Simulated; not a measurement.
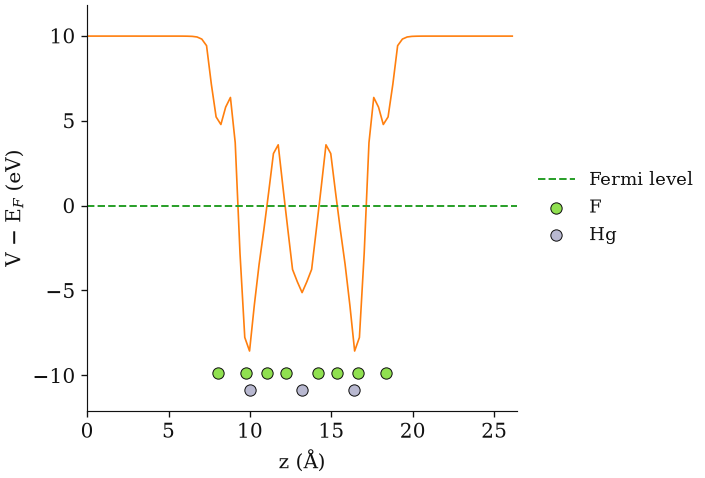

Plane-averaged electrostatic potential energy of an electron across the slab; circles at the bottom mark the heights of the atoms.

Structure: a (111) slab cut from HgF$_{2}$ (Fm-3m), of composition Hg$_{3}$F$_{8}$ (not the bulk's), ended by F planes, 11 atoms in the cell; a = 3.99 Å, b = 3.99 Å, c = 26.41 Å, α = 90.00°, β = 90.00°, γ = 120.00°.

Method: DFT PBE, spin-orbit coupling, plane waves, PAW, 9×9×1 k mesh, 420 eV cutoff, Gaussian smearing of 0.05 eV.

What is the work function?

Answer. The work function is 9.98 eV, the same on both faces. The two vacuum levels agree, so the slab has no net dipole along its normal.

How thick are slab and vacuum?

Answer. The outermost atoms are 10.3 Å apart, which leaves 16.1 Å of vacuum in a cell 26.4 Å high.

Cost: the PBE single point with spin-orbit coupling behind this (11 atoms in its input) took 8.7 min of wall time on 2 threads of Intel Xeon Platinum 8488C (Sapphire Rapids), with a peak memory of 3.5 GiB. The host was shared with other jobs. The program was a development build.
